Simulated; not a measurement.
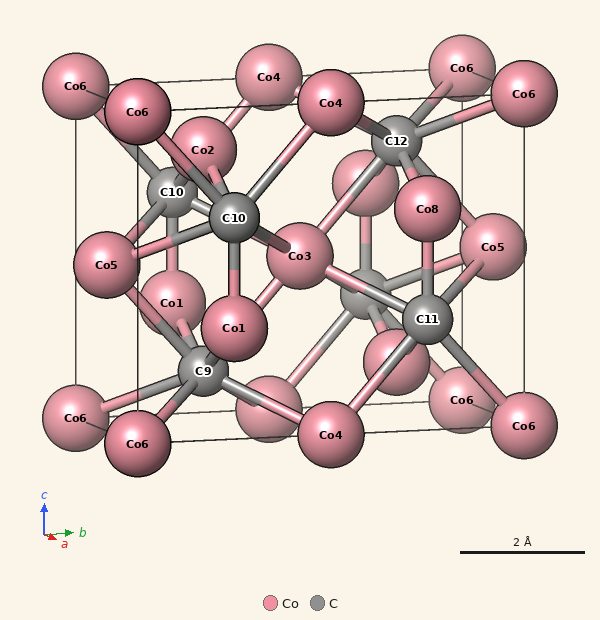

Figure 1. The input geometry (ball-and-stick view of the cell of the calculation, seen slightly off an axis; atoms are numbered from 1 in the order of the input).

Single-point calculation, with input and output: Co2C

The run: single-point calculation of Co2C (P6₃/mmc, 12 atoms in the cell). Method and program: DFT, PBE, plane waves, PAW, no spin polarisation.

The structure derives from a Materials Project entry. Figures and captions count atoms from 1; the log counts them from 0 in places.

## Input file
```yaml
crystal:
  lattice:
    - [-1.5659518936, 2.7123082419, 0.0]
    - [0.0, 0.0, 6.6012632177]
    - [4.6978556807, 2.7123082419, 0.0]
  atoms:
    - { symbol: Co, position: [1.0, 0.25, 0.3333333333] }
    - { symbol: Co, position: [0.5, 0.25, 0.8333333333] }
    - { symbol: Co, position: [0.5, 0.5, 0.5] }
    - { symbol: Co, position: [0.0, 0.5, 0.0] }
    - { symbol: Co, position: [0.5, 0.0, 0.5] }
    - { symbol: Co, position: [0.0, 0.0, 0.0] }
    - { symbol: Co, position: [0.5, 0.75, 0.1666666667] }
    - { symbol: Co, position: [1.0, 0.75, 0.6666666667] }
    - { symbol: C, position: [0.5, 0.25, 0.1666666667] }
    - { symbol: C, position: [1.0, 0.25, 0.6666666667] }
    - { symbol: C, position: [1.0, 0.75, 0.3333333333] }
    - { symbol: C, position: [0.5, 0.75, 0.8333333333] }
basis:
  ecutwfc: 420
kpoints:
  mp_grid: { grid: [10, 6, 6] }
hamiltonian:
  xc: pbe
scf:
  occupations: { method: gaussian, width: 0.1 }
  n_extra_bands: 8
output:
  forces: true
  eigenvalues: true
  stress: true
```

Launch command:
```bash
dft run input.yaml --threads 2 --pin off --max-ram 5120MiB --backend cpu --events-out ev --progress --plain --runs-dir out
```

## Output
```
scf.n_extra_bands = 8 over 76 filled bands (N_el = 152.0): the run solves 84 bands
Engine: dft, x86_64-unknown-linux-gnu
Pseudopotentials: kind: paw
Pseudopotential: Co, paw, valence charge 17, recommended cutoff 420 eV (normal), Co.paw
Pseudopotential: C, paw, valence charge 4, recommended cutoff 420 eV (normal), C.paw
Functional definition: PBE
  parameter kappa = 0.804
  parameter beta = 0.06672455060314922
  exchange = pbe_x(kappa = kappa, mu = beta*pi^2/3)
  correlation = pbe_c(beta = beta)
Crystal: 12 atoms, lattice volume = 112.151 Å³
Basis set: ecut = 420 eV, 2203 PW (Γ), exchange–correlation on 48×90×80 points (8 copies of the dense FFT grid, shifted against one another)
Bands: 84, of which v1, the nominal top of the filled ones, is band 76 counted from 1 (75 counted from 0)
Symmetry: 16 space group operations
Space group: P63/mmc (ITA 194), of the structure as read, at distance tolerance 4.8e-5 Å
k-points: 96 of 360
Non-local potential: Co, projectors of the file, l = 0: 3, l = 1: 2, l = 2: 3, l = 3: 1
Non-local potential: C, projectors of the file, l = 0: 2, l = 1: 2, l = 2: 1
PAW form: soft (Blöchl's): semilocal exchange-correlation on the pseudo side does not see the compensation charge
PAW one-centre angular grid: Co, 590 points (default); XC on 64 Gauss nodes
PAW one-centre angular grid: C, 110 points (default); XC on 64 Gauss nodes
Initial density: superposition of atomic densities (neutral atoms: chi_scale 0, normalization atom), corrected by the library's trained network
Initial wavefunctions: pseudopotential atomic-orbital guess
Functional: x = pbe(κ = 0.804, μ = 0.2195149727645171), c = pbe(β = 0.06672455060314922)
SCF iter   1: F=—  HF=-42005.307655 eV  |F-HF|=—  |Δ(HF+E_count)|=         —  Δρ=4.43e-2  dr2=1.85e0  ethr=1.77e-3  ⟨swp⟩=5.0  Hψ=25682  notcnv=0
preconditioner: auto → Kerker (q_TF=auto, 2.870 Å⁻¹)  [metal: Δε(μ)=0.003 eV  Ē_g=4.537 eV  σ=0.100 eV  W_gap=0.02  n_scr=44 (ndim 8)  ℏωp=32.9 eV  f_vac=0.000  D(μ)=13.36/eV (n_scr^D=196)]
SCF iter   2: F=—  HF=-42005.248474 eV  |F-HF|=—  |Δ(HF+E_count)|=   5.92e-2  Δρ=1.37e-2  dr2=2.12e-1  ethr=1.22e-3  ⟨swp⟩=2.0  Hψ=10261  notcnv=0  defer=101
SCF iter   3: F=—  HF=-42005.240334 eV  |F-HF|=—  |Δ(HF+E_count)|=   8.14e-3  Δρ=2.69e-3  dr2=1.02e-2  ethr=1.40e-4  ⟨swp⟩=1.0  Hψ=7949  notcnv=0  defer=110
SCF iter   4: F=—  HF=-42005.240501 eV  |F-HF|=—  |Δ(HF+E_count)|=   1.67e-4  Δρ=1.28e-3  dr2=7.63e-4  ethr=6.69e-6  ⟨swp⟩=2.1  Hψ=10649  notcnv=0  defer=110
SCF iter   5: F=—  HF=-42005.240604 eV  |F-HF|=—  |Δ(HF+E_count)|=   1.03e-4  Δρ=6.24e-4  dr2=2.78e-4  ethr=5.02e-7  ⟨swp⟩=2.0  Hψ=15153  notcnv=0  defer=110
SCF iter   6: F=—  HF=-42005.240570 eV  |F-HF|=—  |Δ(HF+E_count)|=   3.40e-5  Δρ=1.97e-4  dr2=2.97e-5  ethr=1.83e-7  ⟨swp⟩=2.0  Hψ=11320  notcnv=0  defer=110
SCF iter   7: F=—  HF=-42005.240550 eV  |F-HF|=—  |Δ(HF+E_count)|=   1.99e-5  Δρ=1.44e-4  dr2=1.94e-5  ethr=1.95e-8  ⟨swp⟩=2.2  Hψ=11440  notcnv=0  defer=110
SCF iter   8: F=—  HF=-42005.240548 eV  |F-HF|=—  |Δ(HF+E_count)|=   1.57e-6  Δρ=2.69e-5  dr2=6.23e-7  ethr=1.28e-8  ⟨swp⟩=1.6  Hψ=8494  notcnv=0  defer=110
SCF iter   9: F=—  HF=-42005.240548 eV  |F-HF|=—  |Δ(HF+E_count)|=   7.20e-8  Δρ=1.44e-5  dr2=2.05e-7  ethr=6.58e-11  ⟨swp⟩=6.5  Hψ=30325  notcnv=0
SCF iter  10: F=-42005.240548 eV  HF=-42005.240548 eV  |F-HF|=1.75e-9  |Δ(HF+E_count)|=   1.54e-8  Δρ=2.23e-6  dr2=2.67e-9  ethr=6.58e-11  ⟨swp⟩=3.3  Hψ=23391  notcnv=0
SCF 1 converged in 10 iterations: F = -42005.240548 eV  dr2 = 2.67e-9
  greatest PAW one-centre occupation: 1.001 electrons in one spin orbital (limit 2), on the Co atom at site 5 (counted from 0), in its partial waves of l = 1
```

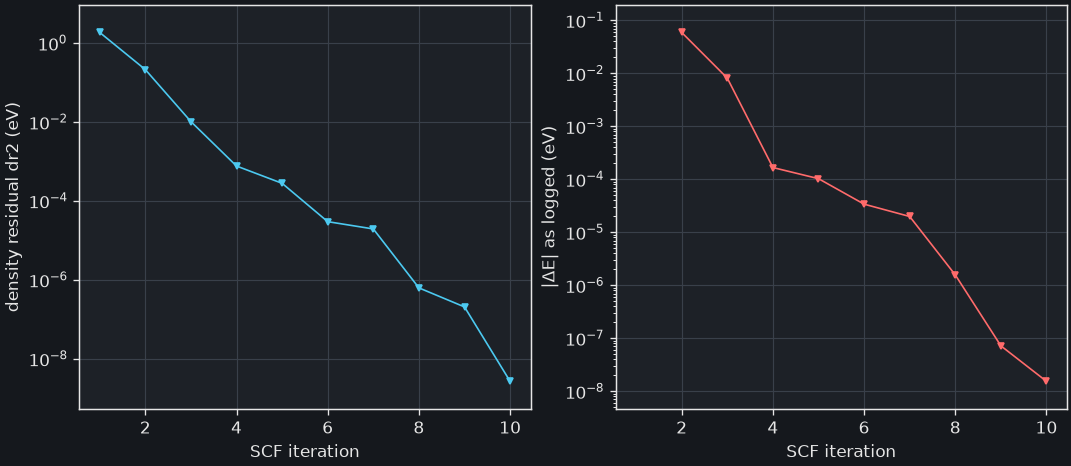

Figure 2. Convergence of the self-consistent field: density residual dr2 and size of the energy change against the SCF iteration. The residual falls at every step.

```
SCF converged after 10 iterations
Free energy (F): -42005.240548 eV
Harris-Foulkes:  -42005.240548 eV  (|F-HF|=1.75e-9)
Internal energy: -42005.164185 eV  (E = F + TS)
E sigma→0 (E₀):  -42005.202366 eV
Entropy (-TS):   -0.076364 eV (-6.364 meV/atom)
Fermi energy:    17.020846 eV
--- Per-component energies (eV) ---
  E_band       = -2030.415606
  E_kinetic    = 3990.307286
  E_local      = -24843.838832  (includes V_loc(G=0)·N_el)
  E_nonlocal   = 3758.111140
  E_hartree    = 10449.737897
  E_xc         = -1463.615081
  E_vxc        = -1879.411064  (∫ρ·V_xc dr)
  E_paw        = -12527.015829  (= ΣΔE_a)
  E_vpaw       = -3955.054560  (= ΣTr[D̂ρ^β])
  E_aug_tail   = 0.001068  (compensation charges beyond the density's cutoff)
  E_ewald      = -21368.851834
  E_smearing   = -0.076364  (= −TS)
  E_closure    = 0.000000  (closes the sum)
  Σ components = -42005.240548   (vs F -42005.240548, Δ=0.00e0)
--- Forces (eV/Å), atoms counted from 1 ---
  atom   1  Co     0.00274011     0.00158200     0.00000000
  atom   2  Co     0.00274011     0.00158200     0.00000000
  atom   3  Co    -0.00000000    -0.00000000     0.00000000
  atom   4  Co     0.00000000    -0.00000000     0.00000000
  atom   5  Co     0.00000000     0.00000000     0.00000000
  atom   6  Co    -0.00000000     0.00000000     0.00000000
  atom   7  Co    -0.00274011    -0.00158200     0.00000000
  atom   8  Co    -0.00274011    -0.00158200     0.00000000
  atom   9  C     -0.00278798    -0.00160964     0.00000000
  atom  10  C     -0.00278798    -0.00160964     0.00000000
  atom  11  C      0.00278798     0.00160964     0.00000000
  atom  12  C      0.00278798     0.00160964     0.00000000
  max |Σ_I F_I| component: 6.94e-18 eV/Å
--- Stress (GPa, compression-positive) ---
        0.049357      -0.035100       0.000000
       -0.035100       0.089887      -0.000000
        0.000000      -0.000000      -0.023560
  P = ⅓ Tr σ = 0.0386 GPa (0.386 kbar)
--- Band table (eV; the first three rows and the last of 96) ---
  k-point 0: bands = ["-78.3346", "-78.3332", "-78.3317", "-78.3316", "-77.4534", "-77.4524", "-77.4523", "-77.4521", "-41.8870", "-41.8727", "-41.8602", "-41.8542", "-41.8500", "-41.8497", "-41.8472", "-41.8468", "-41.2581", "-41.2421", "-41.2171", "-41.2130", "-40.9081", "-40.8943", "-40.8921", "-40.8566", "-40.7089", "-40.6978", "-40.6929", "-40.6922", "-40.6915", "-40.6901", "-40.6886", "-40.6851", "3.2559", "4.3347", "5.7352", "5.7573", "9.7380", "10.0139", "10.9693", "11.1602", "11.1602", "11.5067", "11.5875", "11.5876", "12.0638", "12.8333", "13.1976", "13.4136", "13.8054", "14.1385", "14.1386", "14.2234", "14.8891", "14.9020", "14.9139", "14.9237", "14.9899", "15.0090", "15.2450", "15.4695", "15.4697", "15.6453", "15.6454", "15.9220", "15.9321", "16.1032", "16.1036", "16.2143", "16.3430", "16.3542", "16.6792", "16.7408", "16.7470", "16.7475", "16.8042", "16.8513", "16.9608", "17.0615", "17.5144", "17.5144", "17.5439", "18.5701", "19.5347", "20.0362"]
  k-point 1: bands = ["-78.3344", "-78.3331", "-78.3319", "-78.3317", "-77.4532", "-77.4524", "-77.4523", "-77.4522", "-41.8844", "-41.8712", "-41.8595", "-41.8537", "-41.8517", "-41.8504", "-41.8497", "-41.8473", "-41.2557", "-41.2410", "-41.2185", "-41.2158", "-40.9070", "-40.8931", "-40.8914", "-40.8588", "-40.7076", "-40.6975", "-40.6932", "-40.6920", "-40.6910", "-40.6902", "-40.6900", "-40.6856", "3.3722", "4.4219", "5.4293", "5.7053", "9.9179", "10.0987", "10.9180", "11.1194", "11.2464", "11.3735", "11.4736", "11.6722", "12.1810", "12.9207", "12.9271", "13.2285", "13.8852", "13.8918", "14.1615", "14.2410", "14.6964", "14.8690", "14.9374", "14.9741", "15.1120", "15.1727", "15.3611", "15.3901", "15.4563", "15.4871", "15.6707", "15.9355", "16.1168", "16.2063", "16.2674", "16.3621", "16.3904", "16.3983", "16.5154", "16.5979", "16.6717", "16.7019", "16.7095", "17.0358", "17.2102", "17.4769", "17.5094", "17.5337", "17.6034", "18.6345", "19.6346", "19.8568"]
  k-point 2: bands = ["-78.3339", "-78.3328", "-78.3324", "-78.3320", "-77.4531", "-77.4524", "-77.4524", "-77.4523", "-41.8773", "-41.8669", "-41.8578", "-41.8576", "-41.8552", "-41.8523", "-41.8523", "-41.8486", "-41.2491", "-41.2387", "-41.2224", "-41.2221", "-40.9039", "-40.8959", "-40.8839", "-40.8651", "-40.7039", "-40.6966", "-40.6941", "-40.6938", "-40.6916", "-40.6906", "-40.6899", "-40.6867", "3.7095", "4.6688", "4.8526", "5.4161", "10.3233", "10.3382", "10.8667", "11.0167", "11.0633", "11.1761", "11.4988", "11.9194", "12.4023", "12.4705", "12.7844", "13.1869", "13.3955", "13.8783", "14.2176", "14.2729", "14.5125", "14.7248", "14.7841", "14.9576", "15.0114", "15.1652", "15.4958", "15.6407", "15.6999", "15.7249", "15.9429", "15.9484", "16.2825", "16.3738", "16.3908", "16.3923", "16.4495", "16.4702", "16.4774", "16.5819", "16.6044", "16.6066", "16.6358", "17.0296", "17.4998", "17.5121", "17.7361", "18.0208", "18.3828", "18.8923", "19.3720", "19.9321"]
  k-point 95: bands = ["-78.3317", "-78.3317", "-78.3317", "-78.3317", "-77.4522", "-77.4522", "-77.4522", "-77.4522", "-41.8796", "-41.8796", "-41.8796", "-41.8796", "-41.8575", "-41.8575", "-41.8575", "-41.8575", "-41.2281", "-41.2281", "-41.2281", "-41.2281", "-40.8928", "-40.8928", "-40.8928", "-40.8928", "-40.6982", "-40.6982", "-40.6982", "-40.6982", "-40.6938", "-40.6938", "-40.6938", "-40.6938", "5.7552", "5.7552", "5.7552", "5.7552", "10.1540", "10.1540", "10.1540", "10.1540", "11.8646", "11.8646", "11.8646", "11.8646", "13.3063", "13.3063", "13.3063", "13.3063", "14.2364", "14.2364", "14.2364", "14.2364", "14.3974", "14.3974", "14.3974", "14.3974", "15.1005", "15.1005", "15.1005", "15.1005", "15.8214", "15.8214", "15.8214", "15.8214", "16.1710", "16.1710", "16.1710", "16.1710", "16.2329", "16.2329", "16.2329", "16.2329", "16.8280", "16.8280", "16.8280", "16.8280", "16.9002", "16.9002", "16.9002", "16.9002", "18.7400", "18.7400", "18.7400", "18.7400"]
```

## Results in brief

```json
{"quantity": "outcome", "value": "converged"}
{"quantity": "space group (tolerance 0.01 Å)", "value": "P6₃/mmc (194)"}
{"quantity": "electrons treated", "value": "152"}
{"quantity": "free energy", "value": "−42005.2405 eV"}
{"quantity": "Fermi energy", "value": "17.021 eV"}
{"quantity": "gap on the k-point mesh", "value": "none (metallic)"}
{"quantity": "pressure", "value": "0.04 GPa"}
{"quantity": "largest force (length of the vector)", "value": "0.003 eV/Å"}
{"quantity": "hardware", "value": "2 threads of Intel Xeon @ 2.50GHz (Skylake/Cascade Lake), 189 GiB of memory available, shared host"}
{"quantity": "wall time", "value": "72 s (CPU time 2.3 min)"}
{"quantity": "peak memory", "value": "0.93 GiB"}
```

Settings chosen away from the usual ones: scf.n_extra_bands set to 8. The run has no spin polarisation, so a magnetic state may lie lower.
